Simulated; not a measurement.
# GdScGe: which moments are parallel?

GdScGe in the tetragonal space group I4/mmm. Collinear spins, PBEsol+U. Red arrows stand for moments up, blue ones for moments down; the arrows' direction in space is only a way to draw them. Other atoms are drawn small. Thin lines mark a cell that repeats in the calculation.

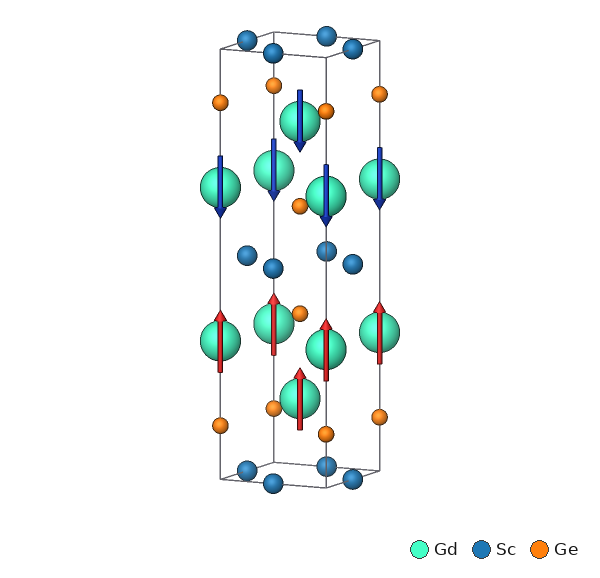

The Gd atoms carry 7.27 μB each, as the program attributes them to the atoms. Counted once each, as many moments point up as down, so the order is antiferromagnetic; the picture shows some atoms more than once. Seen from any one Gd atom, all four Gd at 3.76 Å are parallel; all four Gd at 4.25 Å are parallel; the one Gd at 5.58 Å is antiparallel. Whether this order is the lowest in energy takes runs of other orders to tell.

Cost of the run (SCF, PBEsol+U, spin-polarised, GdScGe, 12 atoms, k-mesh 7×14×14, cutoff 420 eV): 3 min of wall time on 4 threads of Arm Neoverse V2, shared host.
